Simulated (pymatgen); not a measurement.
# X-ray and neutron powder patterns of PbAu₂

PbAu₂ (space group Fd3̄m, No. 227), a = 7.927 Å. The two patterns below are simulations from the same structure, for Cu Kα radiation (1.5418 Å) and neutrons of 1.225 Å (without magnetic scattering). The axis d doesn’t depend on the wavelength, so lines of the same planes stand at the same place.

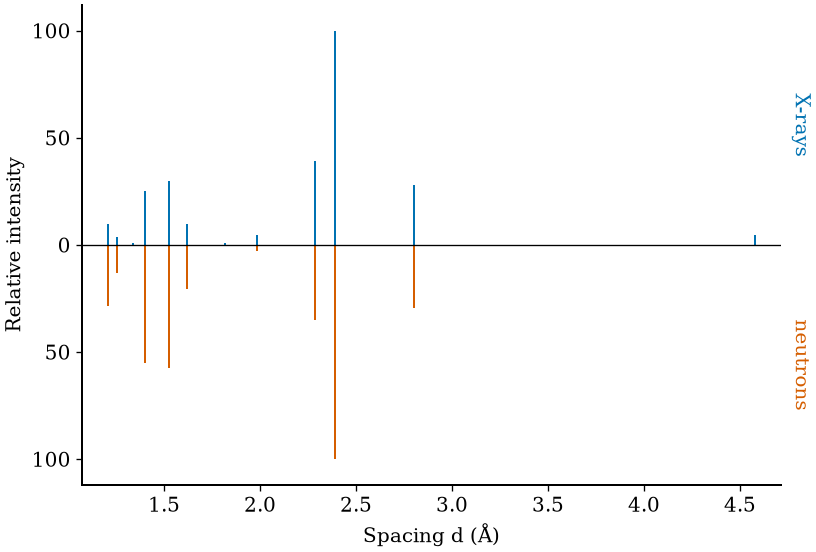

(311), at d = 2.390 Å, is the strongest line with both in the range shown. (440) goes from 25 % with X-rays to 55 % with neutrons. X-rays scatter from electrons, so Pb with 82 of them outweighs Au with 79, and the atoms' scattering falls off towards small d. Neutrons scatter from nuclei, without such a fall-off, and with scattering lengths that have nothing to do with the number of electrons: 9.4 fm for Pb and 7.6 fm for Au. The X-ray pattern was computed with B factors of 0.8 to 1.1 Å², the neutron pattern with the atoms at rest. Both patterns are scaled to their strongest line in the range shown; lines under about 0.5 % are missing.

Measured cost of the runs behind these results (pymatgen, PbAu2), all on 1 thread of Arm Neoverse V1, shared host:

| run | wall time |
| --- | --- |
| X-ray powder pattern | 1.9 s |
| neutron powder pattern | 1.9 s |
